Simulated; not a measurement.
# B₂H₂ (triplet): B3LYP, wB97M-V, B2PLYP over a scan of the scale of all distances, cc-pVDZ

Aim: run B₂H₂ (triplet) with these functionals over a scan of the scale of all distances, and hold them against the top wave-function level at the same points.

Computed with an electronic-structure code, Gaussian basis. Level: cc-pVDZ, all electrons in the functionals, frozen cores in the correlation of double hybrids and RPA.

To be run: B3LYP, wB97M-V, B2PLYP, at 0.875; 1.000; 1.100; 1.323; 1.496; 1.747; 2.023; 2.375.

19 further runs of the same task are left out: 2 for a mislabelled method, 13 that didn't finish, 4 set aside as unsound or not needed.

### Step 1. The system

The geometry derives from a PBE0/def2-TZVP stationary point (not a proven minimum). All distances are scaled together.

4 atoms, charge 0, spin multiplicity 3.

Atoms are counted from 1 here; the program's logs count them from 0.

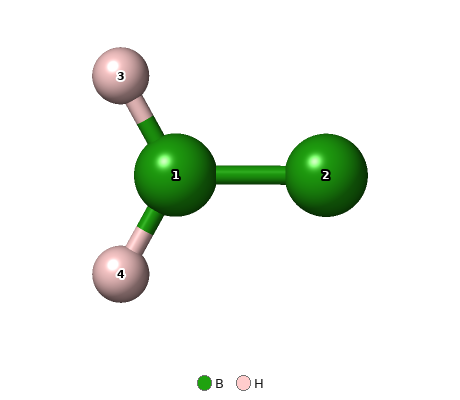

The structure; boron green, hydrogen pink; atoms are numbered from 1 in the order of the file.

Geometry (Å):

```
B     0.00000    0.00000    0.67563
B     0.00000    0.00000   -0.90945
H     0.00000    1.04787    1.25399
H     0.00000   -1.04787    1.25399
```

No dispersion term is added; wB97M-V holds VV10 nonlocal correlation. B3LYP takes the VWN-RPA correlation.

The geometry shown and the zero of energy belong to the point 1.000. The yardstick, UCCSDT(Q), and other wave-function levels (R restricted, U unrestricted, valence and pair active spaces) come from earlier runs.

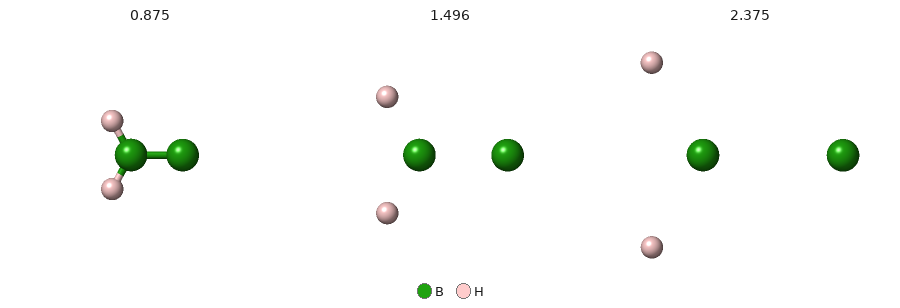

Three points of the scan; sticks are drawn by distance.

### Step 2. B3LYP, 0.875

in.yaml

```yaml
crystal:
  periodic: [false, false, false]
  atoms:
    - {symbol: B, position_ang: [0.000000, 0.000000, 0.591174]}
    - {symbol: B, position_ang: [0.000000, 0.000000, -0.795772]}
    - {symbol: H, position_ang: [0.000000, 0.916884, 1.097241]}
    - {symbol: H, position_ang: [0.000000, -0.916884, 1.097241]}
basis:
  gaussian: {orbitals: cc-pVDZ}
magnetization: {spin_polarized: true, initial_magnetization: 2}
hamiltonian: {xc: {name: B3LYP}}
```

Started as:

```sh
> dft run in.yaml --threads 1 --pin off --events-out ev --progress --plain --max-ram 2393MiB
```

What it wrote, cut to the lines that bear on the results:

```text
Functional definition: B3LYP
  name "B3LYP"
  cite "Stephens, Devlin, Chabalowski & Frisch, J. Phys. Chem. 98, 11623 (1994) doi:10.1021/j100096a001"
  cite "Becke, Phys. Rev. A 38, 3098 (1988) doi:10.1103/PhysRevA.38.3098"
  cite "Lee, Yang & Parr, Phys. Rev. B 37, 785 (1988) doi:10.1103/PhysRevB.37.785"
  cite "Vosko, Wilk & Nusair, Can. J. Phys. 58, 1200 (1980) doi:10.1139/p80-159"
[...]
424 factors; their error is unknown
[...]
mean field -1378.87494546 eV, -50.6727196105 hartree, gradient 2.2e-5 eV, S^2 2.002678; 0 other end points of the search recorded, 0 dependent functions left out
reference -1378.87512320 eV, -50.6727261425 hartree; 7, 5 occupied and 31, 33 virtual orbitals, 424 factors
Total energy: -1378.87512320 eV, -50.6727261425 hartree
```

It took 0.7 s on 1 thread of Arm Neoverse V1, shared host.

From the report: ⟨S²⟩ of the determinant 2.003 (pure triplet: 2.00).

### Step 3. B3LYP, 1.000

in.yaml

```yaml
crystal:
  periodic: [false, false, false]
  atoms:
    - {symbol: B, position_ang: [0.000000, 0.000000, 0.675628]}
    - {symbol: B, position_ang: [0.000000, 0.000000, -0.909454]}
    - {symbol: H, position_ang: [0.000000, 1.047868, 1.253990]}
    - {symbol: H, position_ang: [0.000000, -1.047868, 1.253990]}
basis:
  gaussian: {orbitals: cc-pVDZ}
magnetization: {spin_polarized: true, initial_magnetization: 2}
hamiltonian: {xc: {name: B3LYP}}
```

Same command.

What it wrote, cut to the lines that bear on the results:

```text
Functional definition: B3LYP
  name "B3LYP"
  cite "Stephens, Devlin, Chabalowski & Frisch, J. Phys. Chem. 98, 11623 (1994) doi:10.1021/j100096a001"
  cite "Becke, Phys. Rev. A 38, 3098 (1988) doi:10.1103/PhysRevA.38.3098"
  cite "Lee, Yang & Parr, Phys. Rev. B 37, 785 (1988) doi:10.1103/PhysRevB.37.785"
  cite "Vosko, Wilk & Nusair, Can. J. Phys. 58, 1200 (1980) doi:10.1139/p80-159"
[...]
424 factors; their error is unknown
[...]
mean field -1380.40251225 eV, -50.7288566549 hartree, gradient 7.0e-5 eV, S^2 2.002730; 0 other end points of the search recorded, 0 dependent functions left out
reference -1380.40269658 eV, -50.7288634287 hartree; 7, 5 occupied and 31, 33 virtual orbitals, 424 factors
Total energy: -1380.40269658 eV, -50.7288634287 hartree
```

Run time: 0.7 s. Hardware: 1 thread of Arm Neoverse V1, shared host.

From the report: ⟨S²⟩ of the determinant 2.003 (pure triplet: 2.00).

### Step 4. B3LYP, 1.100

in.yaml

```yaml
crystal:
  periodic: [false, false, false]
  atoms:
    - {symbol: B, position_ang: [0.000000, 0.000000, 0.743191]}
    - {symbol: B, position_ang: [0.000000, 0.000000, -1.000399]}
    - {symbol: H, position_ang: [0.000000, 1.152655, 1.379389]}
    - {symbol: H, position_ang: [0.000000, -1.152655, 1.379389]}
basis:
  gaussian: {orbitals: cc-pVDZ}
magnetization: {spin_polarized: true, initial_magnetization: 2}
hamiltonian: {xc: {name: B3LYP}}
```

Same command.

What it wrote, cut to the lines that bear on the results:

```text
Functional definition: B3LYP
  name "B3LYP"
  cite "Stephens, Devlin, Chabalowski & Frisch, J. Phys. Chem. 98, 11623 (1994) doi:10.1021/j100096a001"
  cite "Becke, Phys. Rev. A 38, 3098 (1988) doi:10.1103/PhysRevA.38.3098"
  cite "Lee, Yang & Parr, Phys. Rev. B 37, 785 (1988) doi:10.1103/PhysRevB.37.785"
  cite "Vosko, Wilk & Nusair, Can. J. Phys. 58, 1200 (1980) doi:10.1139/p80-159"
[...]
424 factors; their error is unknown
[...]
mean field -1379.98574339 eV, -50.7135406818 hartree, gradient 1.2e-5 eV, S^2 2.002945; 0 other end points of the search recorded, 0 dependent functions left out
reference -1379.98593485 eV, -50.7135477178 hartree; 7, 5 occupied and 31, 33 virtual orbitals, 424 factors
Total energy: -1379.98593485 eV, -50.7135477178 hartree
```

Run time: 0.76 s. Hardware: 1 thread of Arm Neoverse V1, shared host.

From the report: ⟨S²⟩ of the determinant 2.003 (pure triplet: 2.00).

From 1.000: +40.2 kJ/mol.

### Step 5. B3LYP, 1.323

in.yaml

```yaml
crystal:
  periodic: [false, false, false]
  atoms:
    - {symbol: B, position_ang: [0.000000, 0.000000, 0.893856]}
    - {symbol: B, position_ang: [0.000000, 0.000000, -1.203208]}
    - {symbol: H, position_ang: [0.000000, 1.386329, 1.659029]}
    - {symbol: H, position_ang: [0.000000, -1.386329, 1.659029]}
basis:
  gaussian: {orbitals: cc-pVDZ}
magnetization: {spin_polarized: true, initial_magnetization: 2}
hamiltonian: {xc: {name: B3LYP}}
```

The command is unchanged.

What it wrote, cut to the lines that bear on the results:

```text
Functional definition: B3LYP
  name "B3LYP"
  cite "Stephens, Devlin, Chabalowski & Frisch, J. Phys. Chem. 98, 11623 (1994) doi:10.1021/j100096a001"
  cite "Becke, Phys. Rev. A 38, 3098 (1988) doi:10.1103/PhysRevA.38.3098"
  cite "Lee, Yang & Parr, Phys. Rev. B 37, 785 (1988) doi:10.1103/PhysRevB.37.785"
  cite "Vosko, Wilk & Nusair, Can. J. Phys. 58, 1200 (1980) doi:10.1139/p80-159"
[...]
424 factors; their error is unknown
[...]
mean field -1377.14956548 eV, -50.6093130660 hartree, gradient 8.1e-6 eV, S^2 2.004996; 1 other end points of the search recorded, 0 dependent functions left out
reference -1377.14977311 eV, -50.6093206963 hartree; 7, 5 occupied and 31, 33 virtual orbitals, 424 factors
Total energy: -1377.14977311 eV, -50.6093206963 hartree
```

Run time: 0.82 s. Hardware: 1 thread of Arm Neoverse V1, shared host.

From the report: ⟨S²⟩ of the determinant 2.005 (pure triplet: 2.00).

From 1.000: +313.9 kJ/mol.

### Step 6. B3LYP, 1.496

in.yaml

```yaml
crystal:
  periodic: [false, false, false]
  atoms:
    - {symbol: B, position_ang: [0.000000, 0.000000, 1.010739]}
    - {symbol: B, position_ang: [0.000000, 0.000000, -1.360543]}
    - {symbol: H, position_ang: [0.000000, 1.567611, 1.875969]}
    - {symbol: H, position_ang: [0.000000, -1.567611, 1.875969]}
basis:
  gaussian: {orbitals: cc-pVDZ}
magnetization: {spin_polarized: true, initial_magnetization: 2}
hamiltonian: {xc: {name: B3LYP}}
```

Launched as before.

What it wrote, cut to the lines that bear on the results:

```text
Functional definition: B3LYP
  name "B3LYP"
  cite "Stephens, Devlin, Chabalowski & Frisch, J. Phys. Chem. 98, 11623 (1994) doi:10.1021/j100096a001"
  cite "Becke, Phys. Rev. A 38, 3098 (1988) doi:10.1103/PhysRevA.38.3098"
  cite "Lee, Yang & Parr, Phys. Rev. B 37, 785 (1988) doi:10.1103/PhysRevB.37.785"
  cite "Vosko, Wilk & Nusair, Can. J. Phys. 58, 1200 (1980) doi:10.1139/p80-159"
[...]
424 factors; their error is unknown
[...]
mean field -1374.71330319 eV, -50.5197820779 hartree, gradient 5.8e-6 eV, S^2 2.010089; 1 other end points of the search recorded, 0 dependent functions left out
reference -1374.71352351 eV, -50.5197901746 hartree; 7, 5 occupied and 31, 33 virtual orbitals, 424 factors
Total energy: -1374.71352351 eV, -50.5197901746 hartree
```

Run time: 0.97 s. Hardware: 1 thread of Arm Neoverse V1, shared host.

From the report: ⟨S²⟩ of the determinant 2.010 (pure triplet: 2.00).

From 1.000: +548.9 kJ/mol.

### Step 7. B3LYP, 1.747

in.yaml

```yaml
crystal:
  periodic: [false, false, false]
  atoms:
    - {symbol: B, position_ang: [0.000000, 0.000000, 1.180322]}
    - {symbol: B, position_ang: [0.000000, 0.000000, -1.588816]}
    - {symbol: H, position_ang: [0.000000, 1.830625, 2.190720]}
    - {symbol: H, position_ang: [0.000000, -1.830625, 2.190720]}
basis:
  gaussian: {orbitals: cc-pVDZ}
magnetization: {spin_polarized: true, initial_magnetization: 2}
hamiltonian: {xc: {name: B3LYP}}
```

The command is unchanged.

What it wrote, cut to the lines that bear on the results:

```text
Functional definition: B3LYP
  name "B3LYP"
  cite "Stephens, Devlin, Chabalowski & Frisch, J. Phys. Chem. 98, 11623 (1994) doi:10.1021/j100096a001"
  cite "Becke, Phys. Rev. A 38, 3098 (1988) doi:10.1103/PhysRevA.38.3098"
  cite "Lee, Yang & Parr, Phys. Rev. B 37, 785 (1988) doi:10.1103/PhysRevB.37.785"
  cite "Vosko, Wilk & Nusair, Can. J. Phys. 58, 1200 (1980) doi:10.1139/p80-159"
[...]
424 factors; their error is unknown
[...]
mean field -1372.10335855 eV, -50.4238683815 hartree, gradient 6.2e-6 eV, S^2 2.072195; 3 other end points of the search recorded, 0 dependent functions left out
reference -1372.10361365 eV, -50.4238777564 hartree; 7, 5 occupied and 31, 33 virtual orbitals, 424 factors
Total energy: -1372.10361365 eV, -50.4238777564 hartree
```

It took 1.8 s on 1 thread of Arm Neoverse V1, shared host.

From the report: ⟨S²⟩ of the determinant 2.072 (pure triplet: 2.00).

From 1.000: +800.7 kJ/mol.

### Step 8. B3LYP, 2.023

in.yaml

```yaml
crystal:
  periodic: [false, false, false]
  atoms:
    - {symbol: B, position_ang: [0.000000, 0.000000, 1.366795]}
    - {symbol: B, position_ang: [0.000000, 0.000000, -1.839825]}
    - {symbol: H, position_ang: [0.000000, 2.119837, 2.536822]}
    - {symbol: H, position_ang: [0.000000, -2.119837, 2.536822]}
basis:
  gaussian: {orbitals: cc-pVDZ}
magnetization: {spin_polarized: true, initial_magnetization: 2}
hamiltonian: {xc: {name: B3LYP}}
```

The command is unchanged.

What it wrote, cut to the lines that bear on the results:

```text
Functional definition: B3LYP
  name "B3LYP"
  cite "Stephens, Devlin, Chabalowski & Frisch, J. Phys. Chem. 98, 11623 (1994) doi:10.1021/j100096a001"
  cite "Becke, Phys. Rev. A 38, 3098 (1988) doi:10.1103/PhysRevA.38.3098"
  cite "Lee, Yang & Parr, Phys. Rev. B 37, 785 (1988) doi:10.1103/PhysRevB.37.785"
  cite "Vosko, Wilk & Nusair, Can. J. Phys. 58, 1200 (1980) doi:10.1139/p80-159"
[...]
424 factors; their error is unknown
[...]
mean field -1370.71870917 eV, -50.3729834553 hartree, gradient 4.5e-6 eV, S^2 2.281082; 5 other end points of the search recorded, 0 dependent functions left out
reference -1370.71898473 eV, -50.3729935822 hartree; 7, 5 occupied and 31, 33 virtual orbitals, 424 factors
Total energy: -1370.71898473 eV, -50.3729935822 hartree
```

It took 2.7 s on 1 thread of Arm Neoverse V1, shared host.

From the report: ⟨S²⟩ of the determinant 2.281 (pure triplet: 2.00).

From 1.000: +934.3 kJ/mol.

### Step 9. B3LYP, 2.375

in.yaml

```yaml
crystal:
  periodic: [false, false, false]
  atoms:
    - {symbol: B, position_ang: [0.000000, 0.000000, 1.604616]}
    - {symbol: B, position_ang: [0.000000, 0.000000, -2.159953]}
    - {symbol: H, position_ang: [0.000000, 2.488686, 2.978226]}
    - {symbol: H, position_ang: [0.000000, -2.488686, 2.978226]}
basis:
  gaussian: {orbitals: cc-pVDZ}
magnetization: {spin_polarized: true, initial_magnetization: 2}
hamiltonian: {xc: {name: B3LYP}}
```

Same command.

What it wrote, cut to the lines that bear on the results:

```text
Functional definition: B3LYP
  name "B3LYP"
  cite "Stephens, Devlin, Chabalowski & Frisch, J. Phys. Chem. 98, 11623 (1994) doi:10.1021/j100096a001"
  cite "Becke, Phys. Rev. A 38, 3098 (1988) doi:10.1103/PhysRevA.38.3098"
  cite "Lee, Yang & Parr, Phys. Rev. B 37, 785 (1988) doi:10.1103/PhysRevB.37.785"
  cite "Vosko, Wilk & Nusair, Can. J. Phys. 58, 1200 (1980) doi:10.1139/p80-159"
[...]
352 factors; integrals over basis functions are off by at most 4.1e-4 eV
[...]
mean field -1369.98902218 eV, -50.3461679531 hartree, gradient 4.9e-6 eV, S^2 2.603807; 14 other end points of the search recorded, 0 dependent functions left out
reference -1369.98932498 eV, -50.3461790808 hartree; 7, 5 occupied and 31, 33 virtual orbitals, 352 factors
Total energy: -1369.98932498 eV, -50.3461790808 hartree
```

It took 8.5 s on 1 thread of Arm Neoverse V1, shared host.

From the report: ⟨S²⟩ of the determinant 2.604 (pure triplet: 2.00). The determinant is far from a pure spin state, so its energy mixes those of several spin states (harmless only where they are near-degenerate, as at dissociation).

From 1.000: +1004.7 kJ/mol.

### Step 10. wB97M-V, 0.875

in.yaml

```yaml
crystal:
  periodic: [false, false, false]
  atoms:
    - {symbol: B, position_ang: [0.000000, 0.000000, 0.591174]}
    - {symbol: B, position_ang: [0.000000, 0.000000, -0.795772]}
    - {symbol: H, position_ang: [0.000000, 0.916884, 1.097241]}
    - {symbol: H, position_ang: [0.000000, -0.916884, 1.097241]}
basis:
  gaussian: {orbitals: cc-pVDZ}
magnetization: {spin_polarized: true, initial_magnetization: 2}
hamiltonian: {xc: {name: wB97M-V}}
output: {forces: true, orbitals: {seedname: orbitals}}
```

The command is unchanged.

What it wrote:

```text
Functional definition: wB97M-V
  name "wB97M-V"
  cite "Mardirossian & Head-Gordon, J. Chem. Phys. 144, 214110 (2016) doi:10.1063/1.4952647"
  cite "Becke, J. Chem. Phys. 107, 8554 (1997) doi:10.1063/1.475007"
  cite "Vydrov & Van Voorhis, J. Chem. Phys. 133, 244103 (2010) doi:10.1063/1.3521275"
  # Of w^i u^j: cxij and so on, Table III.
  parameter omega = 0.3/bohr
  parameter cx = 0.15
  parameter cx01 = 1.007
  parameter cx10 = 0.259
  parameter css00 = 0.443
  parameter css04 = -1.437
  parameter css10 = -4.535
  parameter css20 = -3.390
  parameter css43 = 4.278
  parameter cos00 = 1.000
  parameter cos10 = 1.358
  parameter cos20 = 2.924
  parameter cos21 = -8.812
  parameter cos60 = -1.390
  parameter cos61 = 9.142
  parameter b = 6.0
  parameter c = 0.01
  gx(w, u) = 1 - cx + cx01*u + cx10*w
  gss(w, u) = css00 + css04*u^4 + css10*w + css20*w^2 + css43*w^4*u^3
  gos(w, u) = cos00 + cos10*w + (cos20 + cos21*u)*w^2 + (cos60 + cos61*u)*w^6
  exchange = spin_sum(e_x_unif_sr(omega)*gx(b97_w, b97_u_x)) + cx*exact_x_sr(omega) + exact_x_lr(omega)
  correlation = spin_sum(e_c_pw_mod_same_spin*gss(b97_w, b97_u_same))
      + integral(e_c_pw_mod_opposite_spin*gos(b97_w_opposite, b97_u_opposite)) + vv10(b, c)
350 factors; integrals over basis functions are off by at most 5.4e-4 eV
132 factors; integrals over basis functions are off by at most 3.3e-6 eV
mean field evaluation 1: about -1376.0061 eV, gradient 1.4e1 eV
mean field evaluation 2: about -1377.1520 eV, gradient 7.3e0 eV
mean field evaluation 4: about -1377.5604 eV, gradient 5.3e-1 eV
mean field evaluation 8: about -1377.5715 eV, gradient 7.6e-3 eV
mean field -1377.57151071 eV, -50.6248192670 hartree, gradient 7.6e-5 eV, S^2 2.002647; 0 other end points of the search recorded, 0 dependent functions left out
the calculation of the forces begins
reference -1377.57154147 eV, -50.6248203973 hartree; 7, 5 occupied and 31, 33 virtual orbitals, 350 factors
Total energy: -1377.57154147 eV, -50.6248203973 hartree
Atom 0 at     0.000000     0.000000     0.591174 Å, force    -0.000000     0.000000     2.747447 eV/Å
Atom 1 at     0.000000     0.000000    -0.795772 Å, force    -0.000000    -0.000000    -8.248057 eV/Å
Atom 2 at     0.000000     0.916884     1.097241 Å, force    -0.000000     4.785147     2.750305 eV/Å
Atom 3 at     0.000000    -0.916884     1.097241 Å, force     0.000000    -4.785147     2.750305 eV/Å
Dipole moment:    -0.000000     0.000000    -0.094219 e Å
```

Wall time 3.1 s (1 thread of Arm Neoverse V1, shared host).

From the report: ⟨S²⟩ of the determinant 2.003 (pure triplet: 2.00).

### Step 11. wB97M-V, 1.000

in.yaml

```yaml
crystal:
  periodic: [false, false, false]
  atoms:
    - {symbol: B, position_ang: [0.000000, 0.000000, 0.675628]}
    - {symbol: B, position_ang: [0.000000, 0.000000, -0.909454]}
    - {symbol: H, position_ang: [0.000000, 1.047868, 1.253990]}
    - {symbol: H, position_ang: [0.000000, -1.047868, 1.253990]}
basis:
  gaussian: {orbitals: cc-pVDZ}
magnetization: {spin_polarized: true, initial_magnetization: 2}
hamiltonian: {xc: {name: wB97M-V}}
output: {orbitals: {seedname: orbitals}}
```

The command is unchanged.

What it wrote, cut to the lines that bear on the results:

```text
Functional definition: wB97M-V
  name "wB97M-V"
  cite "Mardirossian & Head-Gordon, J. Chem. Phys. 144, 214110 (2016) doi:10.1063/1.4952647"
  cite "Becke, J. Chem. Phys. 107, 8554 (1997) doi:10.1063/1.475007"
  cite "Vydrov & Van Voorhis, J. Chem. Phys. 133, 244103 (2010) doi:10.1063/1.3521275"
  # Of w^i u^j: cxij and so on, Table III.
[...]
  gx(w, u) = 1 - cx + cx01*u + cx10*w
[...]
      + integral(e_c_pw_mod_opposite_spin*gos(b97_w_opposite, b97_u_opposite)) + vv10(b, c)
424 factors; their error is unknown
132 factors; integrals over basis functions are off by at most 4.4e-6 eV
[...]
mean field -1379.06936853 eV, -50.6798645267 hartree, gradient 5.4e-5 eV, S^2 2.002570; 0 other end points of the search recorded, 0 dependent functions left out
reference -1379.06940007 eV, -50.6798656856 hartree; 7, 5 occupied and 31, 33 virtual orbitals, 424 factors
Total energy: -1379.06940007 eV, -50.6798656856 hartree
```

Wall time 2.5 s (1 thread of Arm Neoverse V1, shared host).

From the report: ⟨S²⟩ of the determinant 2.003 (pure triplet: 2.00).

### Step 12. wB97M-V, 1.100

in.yaml

```yaml
crystal:
  periodic: [false, false, false]
  atoms:
    - {symbol: B, position_ang: [0.000000, 0.000000, 0.743191]}
    - {symbol: B, position_ang: [0.000000, 0.000000, -1.000399]}
    - {symbol: H, position_ang: [0.000000, 1.152655, 1.379389]}
    - {symbol: H, position_ang: [0.000000, -1.152655, 1.379389]}
basis:
  gaussian: {orbitals: cc-pVDZ}
magnetization: {spin_polarized: true, initial_magnetization: 2}
hamiltonian: {xc: {name: wB97M-V}}
output: {forces: true, orbitals: {seedname: orbitals}}
```

Same command.

What it wrote:

```text
Functional definition: wB97M-V
  name "wB97M-V"
  cite "Mardirossian & Head-Gordon, J. Chem. Phys. 144, 214110 (2016) doi:10.1063/1.4952647"
  cite "Becke, J. Chem. Phys. 107, 8554 (1997) doi:10.1063/1.475007"
  cite "Vydrov & Van Voorhis, J. Chem. Phys. 133, 244103 (2010) doi:10.1063/1.3521275"
  # Of w^i u^j: cxij and so on, Table III.
  parameter omega = 0.3/bohr
  parameter cx = 0.15
  parameter cx01 = 1.007
  parameter cx10 = 0.259
  parameter css00 = 0.443
  parameter css04 = -1.437
  parameter css10 = -4.535
  parameter css20 = -3.390
  parameter css43 = 4.278
  parameter cos00 = 1.000
  parameter cos10 = 1.358
  parameter cos20 = 2.924
  parameter cos21 = -8.812
  parameter cos60 = -1.390
  parameter cos61 = 9.142
  parameter b = 6.0
  parameter c = 0.01
  gx(w, u) = 1 - cx + cx01*u + cx10*w
  gss(w, u) = css00 + css04*u^4 + css10*w + css20*w^2 + css43*w^4*u^3
  gos(w, u) = cos00 + cos10*w + (cos20 + cos21*u)*w^2 + (cos60 + cos61*u)*w^6
  exchange = spin_sum(e_x_unif_sr(omega)*gx(b97_w, b97_u_x)) + cx*exact_x_sr(omega) + exact_x_lr(omega)
  correlation = spin_sum(e_c_pw_mod_same_spin*gss(b97_w, b97_u_same))
      + integral(e_c_pw_mod_opposite_spin*gos(b97_w_opposite, b97_u_opposite)) + vv10(b, c)
350 factors; integrals over basis functions are off by at most 9.7e-4 eV
132 factors; integrals over basis functions are off by at most 5.4e-6 eV
mean field evaluation 1: about -1377.5635 eV, gradient 9.4e0 eV
mean field evaluation 2: about -1378.2286 eV, gradient 6.0e0 eV
mean field evaluation 4: about -1378.5992 eV, gradient 5.9e-1 eV
mean field evaluation 8: about -1378.6238 eV, gradient 2.1e-2 eV
mean field evaluation 16: about -1377.8643 eV, gradient 3.1e0 eV
mean field -1378.62384597 eV, -50.6634918745 hartree, gradient 4.9e-5 eV, S^2 2.002453; 1 other end points of the search recorded, 0 dependent functions left out
the calculation of the forces begins
reference -1378.62387830 eV, -50.6634930626 hartree; 7, 5 occupied and 31, 33 virtual orbitals, 350 factors
Total energy: -1378.62387830 eV, -50.6634930626 hartree
Atom 0 at     0.000000     0.000000     0.743191 Å, force     0.000000    -0.000000    -0.104037 eV/Å
Atom 1 at     0.000000     0.000000    -1.000399 Å, force     0.000000    -0.000000     2.337244 eV/Å
Atom 2 at     0.000000     1.152655     1.379389 Å, force    -0.000000    -1.796762    -1.116604 eV/Å
Atom 3 at     0.000000    -1.152655     1.379389 Å, force     0.000000     1.796762    -1.116604 eV/Å
Dipole moment:    -0.000000    -0.000000    -0.132645 e Å
```

Run time: 3 s. Hardware: 1 thread of Arm Neoverse V1, shared host.

From the report: ⟨S²⟩ of the determinant 2.002 (pure triplet: 2.00).

From 1.000: +43.0 kJ/mol.

(Part 1 of 3 ends here.)
